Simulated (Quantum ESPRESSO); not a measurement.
# Infrared lines of GaAs

GaAs, cubic, space group F4̄3m (No. 216), with a = 5.610 Å. Zone-centre modes computed with LDA in Quantum ESPRESSO (a plane-wave cutoff of 680 eV and 8 × 8 × 8 k-points), at the computed lattice constants. Each line is drawn with a width of 8 cm⁻¹, chosen for the plot; the lines are those of transverse modes, and the longitudinal ones of polar modes lie higher.

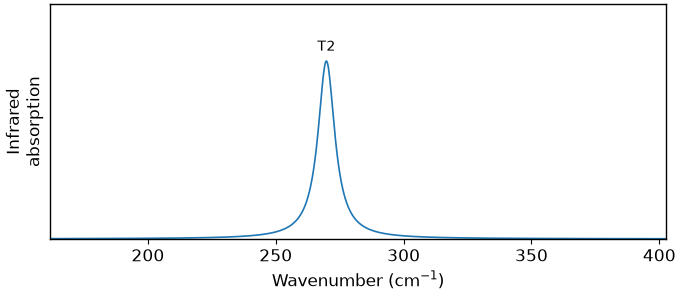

With two atoms in the primitive cell there are 3 optical modes. The two transverse ones lie at 269.8 cm⁻¹; the longitudinal one is lifted by its electric field.

Wall times in the study that this comes from, which may hold more runs than are used here (LDA, GaAs, 2 atoms, k-mesh 8×8×8, cutoff 50 Ry), on shared hosts:

| program | run | hardware | wall time |
| --- | --- | --- | --- |
| Quantum ESPRESSO's pw.x | SCF | 4 MPI ranks of Arm Neoverse V1 | 16 s |
| Quantum ESPRESSO's ph.x | phonons by linear response | 4 MPI ranks of Arm Neoverse V1 | 5.8 min |
| Quantum ESPRESSO's dynmat.x | zone-centre modes, IR and Raman | 1 thread of Arm Neoverse V1 | 0.47 s |

Each time is that of one step. Some steps read the files of earlier runs, which need not all be listed here.

[This study's Quantum ESPRESSO runs used version 7.5.]
